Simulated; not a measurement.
Run report: Cu$_{12}$HF, single-point calculation (part 1 of 3)

- system: Cu$_{12}$HF (slab, 14 atoms in the cell)
- method: DFT PBE, scalar-relativistic, plane waves, PAW, PAW set soft_1, no spin polarisation

The structure derives from an entry of the Crystallography Open Database. Figures and captions count atoms from 1; the log counts them from 0 in places.

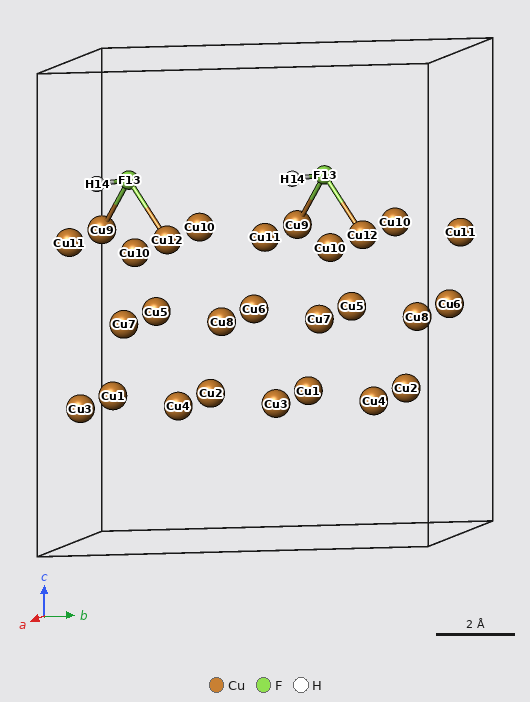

Figure 1. The input geometry (ball-and-stick view of the 1 × 2 repeat of the cell, with the vacuum cut short, seen slightly off an axis; atoms are numbered from 1 in the order of the input). An atom can appear more than once, as a periodic image.

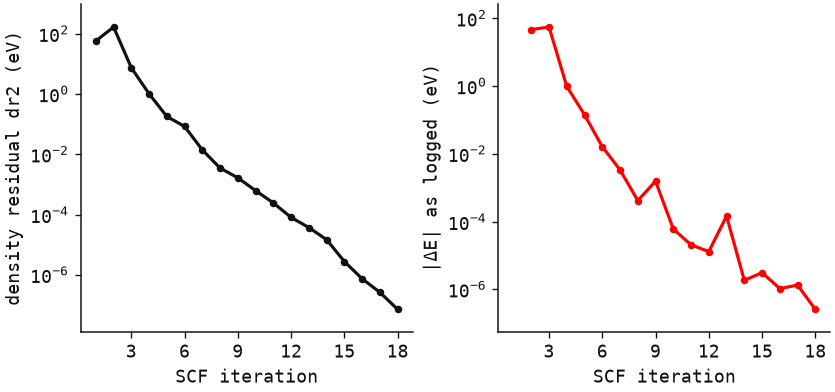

Figure 2. Convergence of the self-consistent field: density residual dr2 and size of the energy change against the SCF iteration. The residual comes down, with one marked jump up, by a factor of about 3, at step 2.

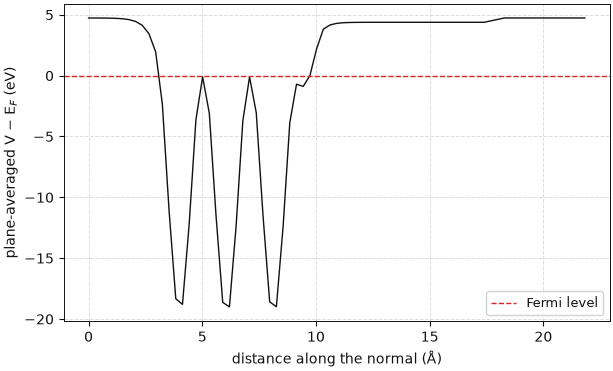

Figure 3. Plane average of the electrostatic potential energy of an electron across the cell, from the Fermi level. The vacuum level lies 4.38 eV above the Fermi level on the upper side and 4.74 eV on the lower.

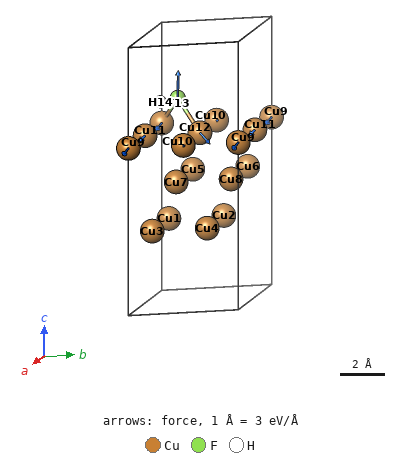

Figure 4. Forces on the atoms as blue arrows (ball-and-stick view of the cell of the calculation, with the vacuum cut short, seen slightly off an axis; bonded neighbours outside the cell are drawn too; atoms are numbered from 1 in the order of the input); the smallest are left out. The largest act on F13 (3.93 eV/Å); Cu9, Cu12 (2.24 eV/Å); Cu11 (1.40 eV/Å). The geometry is not a stationary point of this energy.

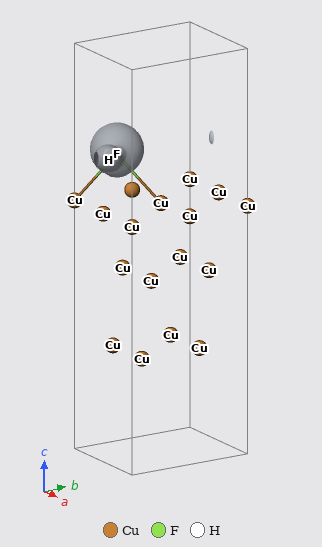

Figure 5. Isosurface of the electron localisation function at 0.7 (grey), seen slightly off an axis. Core shells and regions of very low density are left out. Sticks mark near contacts. Profiles from the grid: F–H (1.10 Å): the ELF climbs to about 0.85 towards the hydrogen, as it does in any bond to H. Cu–F (1.94 Å): the ELF is about 0.10 at the midpoint; no shared pair; the contact is polar. The fields are those of the smooth PAW valence density.

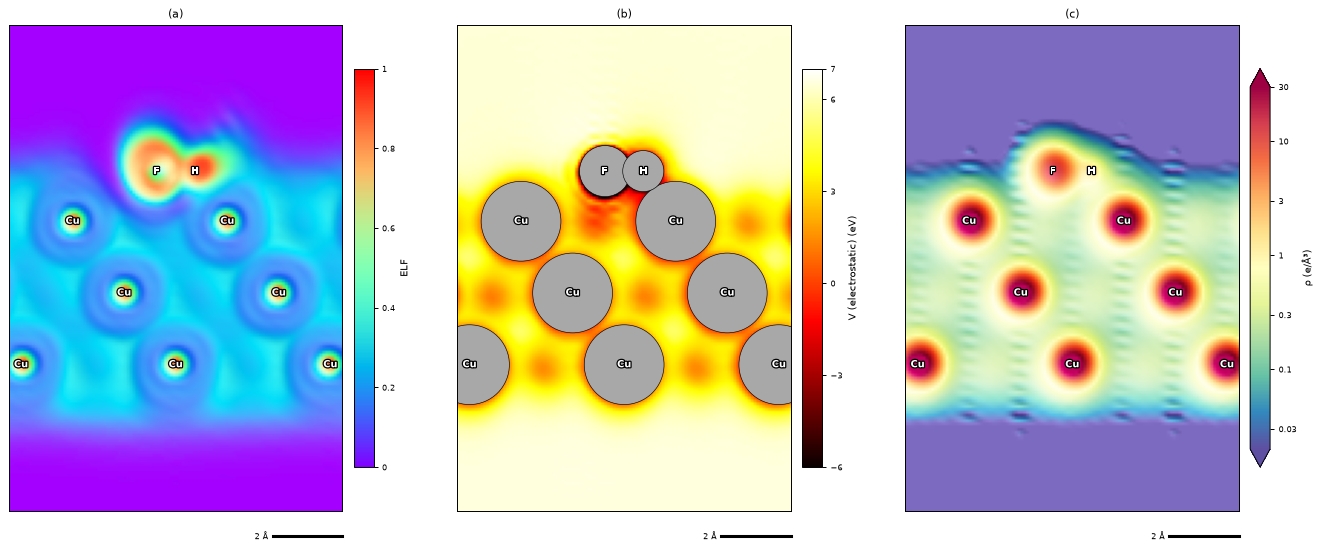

Figure 6. (a) ELF; (b) electrostatic potential (local pseudopotential plus Hartree) felt by an electron; (c) valence charge density (pseudo) on the (110) plane of the calculation cell, a cut from vacuum to vacuum. Grey discs, where drawn, cover atomic cores. The section cuts through Cu, F and H sites. F–H (1.10 Å): ρ at the midpoint is about 3.1 e/Å³, with its minimum of 1.5 e/Å³ about 0.8 Å from F; the ELF climbs to about 0.85 towards the hydrogen. The density dies away to nearly zero in the vacuum. The strong features right at Cu lie inside the PAW spheres (semicore, d or f shells) and say nothing about bonding.

These pictures come from the run below.

Input file:
```yaml
crystal:
  lattice:
    - [5.1319544646, 0.0, 0.0]
    - [-2.5659772323, 4.4444029374, 0.0]
    - [0.0, 0.0, 22.1215701967]
  atoms:
    - { symbol: Cu, position: [0.3333333333, 0.1666666667, 0.1808189909] }
    - { symbol: Cu, position: [0.3333333333, 0.6666666667, 0.1808189909] }
    - { symbol: Cu, position: [0.8333333333, 0.1666666667, 0.1808189909] }
    - { symbol: Cu, position: [0.8333333333, 0.6666666667, 0.1808189909] }
    - { symbol: Cu, position: [0.1666666667, 0.3333333333, 0.2739718312] }
    - { symbol: Cu, position: [0.1666666667, 0.8333333333, 0.2739718312] }
    - { symbol: Cu, position: [0.6666666667, 0.3333333333, 0.2739718312] }
    - { symbol: Cu, position: [0.6666666667, 0.8333333333, 0.2739718312] }
    - { symbol: Cu, position: [0.0, 0.0, 0.3671335319] }
    - { symbol: Cu, position: [0.0, 0.5, 0.3671335319] }
    - { symbol: Cu, position: [0.5, 0.0, 0.3671335319] }
    - { symbol: Cu, position: [0.5, 0.5, 0.3671335319] }
    - { symbol: F, position: [0.271514006, 0.228485994, 0.4322283686] }
    - { symbol: H, position: [0.3951526607, 0.1048473393, 0.4322283686] }
basis:
  ecutwfc: 420
kpoints:
  mp_grid: { grid: [6, 6, 1] }
hamiltonian:
  xc: pbe
  pseudopotentials: { kind: paw, paw: { folder: soft_1 } }
scf:
  occupations: { method: gaussian, width: 0.1 }
output:
  forces: true
  eigenvalues: true
  write_density: true
  write_potential: true
  elf: true
  volumetric_format: npy
efield:
  axis: 3
  dipole_correction: true
  ramp_width: 0.04
```

Launched with:
```bash
dft run input.yaml --threads 4 --pin off --max-ram 12288MiB --backend cpu --events-out ev --progress --plain --runs-dir out
```

Output:
```
Engine: dft, aarch64-unknown-linux-gnu
Pseudopotentials: kind: paw
Pseudopotential: Cu, paw, valence charge 19, recommended cutoff 420 eV (normal), [file]
Pseudopotential: F, paw, valence charge 7, recommended cutoff 420 eV (normal), [file]
Pseudopotential: H, paw, valence charge 1, recommended cutoff 420 eV (normal), [file]
Functional definition: PBE
  parameter kappa = 0.804
  parameter beta = 0.06672455060314922
  exchange = pbe_x(kappa = kappa, mu = beta*pi^2/3)
  correlation = pbe_c(beta = beta)
Crystal: 14 atoms, lattice volume = 504.559 Å³
Basis set: ecut = 420 eV, 9907 PW (Γ), exchange–correlation on 72×72×300 points (8 copies of the dense FFT grid, shifted against one another)
Bands: 142, of which v1, the nominal top of the filled ones, is band 118 counted from 1 (117 counted from 0)
Symmetry: 2 space group operations
Space group: Cm (ITA 8), of the structure as read, at distance tolerance 8.0e-5 Å
k-points: 13 of 36 (time reversal used)
Non-local potential: Cu, projectors of the file, l = 0: 3, l = 1: 2, l = 2: 3, l = 3: 1
Non-local potential: F, projectors of the file, l = 0: 2, l = 1: 2, l = 2: 1
Non-local potential: H, projectors of the file, l = 0: 2, l = 1: 1
PAW form: soft (Blöchl's): semilocal exchange-correlation on the pseudo side does not see the compensation charge
PAW one-centre angular grid: Cu, 590 points (default); XC on 64 Gauss nodes
PAW one-centre angular grid: F, 110 points (default); XC on 64 Gauss nodes
PAW one-centre angular grid: H, 110 points (default); XC on 64 Gauss nodes
Initial density: superposition of atomic densities (neutral atoms: chi_scale 0, normalization atom)
Initial wavefunctions: pseudopotential atomic-orbital guess
Functional: x = pbe(κ = 0.804, μ = 0.2195149727645171), c = pbe(β = 0.06672455060314922)
```

Timing: the PBE single point behind this (14 atoms in its input) needed 85 s of wall time on 4 threads of Arm Neoverse N1, with a peak memory of 1.9 GiB. The host was shared, and the program was a development build.
